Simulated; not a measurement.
# Fe2O3 (Hematite): the cost of one run

Method: DFT PBE+U (U_eff = 4 eV on Fe 3d), scalar-relativistic, plane waves, PAW.

5 further runs of the same task are left out: 1 that didn't finish, 4 set aside as unsound or not needed.

### 1 The starting structure

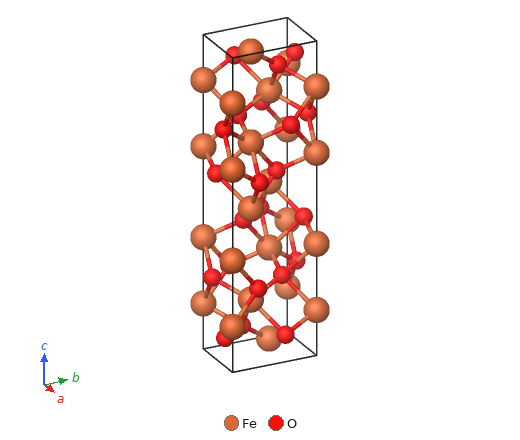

Start, viewed slightly off an axis; iron orange, oxygen red. The cell drawn here is the conventional one.

Structure file:

```cif
data_structure
_symmetry_space_group_name_H-M 'P 1'
_symmetry_Int_Tables_number 1
_cell_length_a 5.4346
_cell_length_b 5.4346
_cell_length_c 5.4346
_cell_angle_alpha 55.228
_cell_angle_beta 55.228
_cell_angle_gamma 55.228
_cell_volume 100.91
loop_
_atom_site_label
_atom_site_type_symbol
_atom_site_fract_x
_atom_site_fract_y
_atom_site_fract_z
_atom_site_occupancy
Fe1 Fe 0.35530 0.35530 0.35530 1
Fe2 Fe 0.14470 0.14470 0.14470 1
Fe3 Fe 0.64470 0.64470 0.64470 1
Fe4 Fe 0.85530 0.85530 0.85530 1
O1 O 0.55590 0.94410 0.25000 1
O2 O 0.25000 0.55590 0.94410 1
O3 O 0.94410 0.25000 0.55590 1
O4 O 0.44410 0.05590 0.75000 1
O5 O 0.75000 0.44410 0.05590 1
O6 O 0.05590 0.75000 0.44410 1
```

Starting moments: Fe 5.00 μB.

### 2 First run, at the start cell

Contents of input.yaml:

```yaml
crystal:
  lattice:
    - [2.519, 1.4543453281, 4.5906666667]
    - [-2.519, 1.4543453281, 4.5906666667]
    - [0.0, -2.9086906562, 4.5906666667]
  atoms:
    - { symbol: Fe, position: [0.3553, 0.3553, 0.3553], spin: 5.0 }
    - { symbol: Fe, position: [0.1447, 0.1447, 0.1447], spin: 5.0 }
    - { symbol: Fe, position: [0.6447, 0.6447, 0.6447], spin: 5.0 }
    - { symbol: Fe, position: [0.8553, 0.8553, 0.8553], spin: 5.0 }
    - { symbol: O, position: [0.5559, 0.9441, 0.25] }
    - { symbol: O, position: [0.25, 0.5559, 0.9441] }
    - { symbol: O, position: [0.9441, 0.25, 0.5559] }
    - { symbol: O, position: [0.4441, 0.0559, 0.75] }
    - { symbol: O, position: [0.75, 0.4441, 0.0559] }
    - { symbol: O, position: [0.0559, 0.75, 0.4441] }
basis:
  ecutwfc: 420
  ecutrho_ratio: 4
kpoints:
  mp_grid: { grid: [4, 4, 4] }
hamiltonian:
  xc: pbe
  hubbard: { sites: [{ species: Fe, l: d, u_eff: 4.0 }] }
scf:
  occupations: { method: gaussian, width: 0.05 }
output:
  forces: true
  stress: true
  eigenvalues: true
  populations: true
  hubbard: { sites: [{ species: Fe, l: d }] }
magnetization:
  spin_polarized: true
```

On the command line:

```bash
> dft run input.yaml --threads 8 --pin off --max-ram 22528MiB --backend cpu --events-out ev --progress --plain --runs-dir out
```

What time and memory should one allow on 8 threads of Arm Neoverse V2, shared host?

About 5 s, with a peak of 0.74 GiB.
